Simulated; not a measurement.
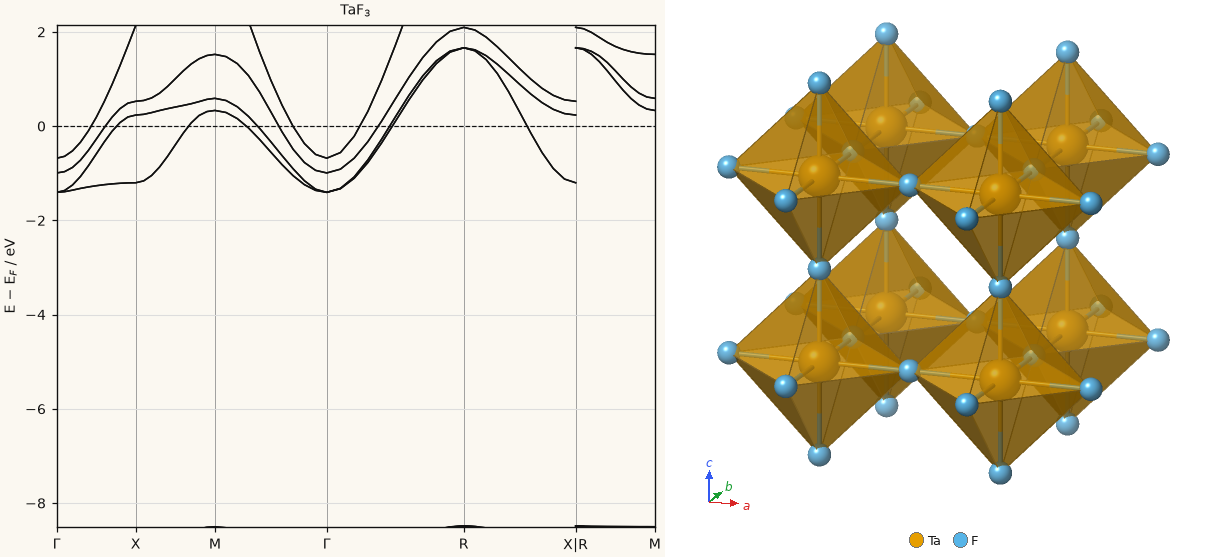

What does this figure show?

Band structure of TaF$_{3}$, space group Pm-3m (No. 221), 4 atoms in the cell, TaF3 type, beside the structure. Level of theory: DFT LDA, spin-orbit coupling, plane waves, PAW, 6×6×6 k mesh, 420 eV cutoff, Gaussian smearing of 0.05 eV. Energies are counted from the Fermi level.

A metal: 8 spinor bands cross the Fermi level along this path (the two partners of a degenerate pair count as two). Bands cross the Fermi level on Γ–X, X–M, M–Γ, Γ–R and R–X, and not on R–M. At M the nearest levels lie 8.50 eV below and 0.33 eV above the Fermi level.

The cell is at 16 GPa in this functional.

Time and hardware: the LDA single point with spin-orbit coupling behind this took 26 s of wall time on 4 threads of Arm Neoverse V1. Shared host; development build.
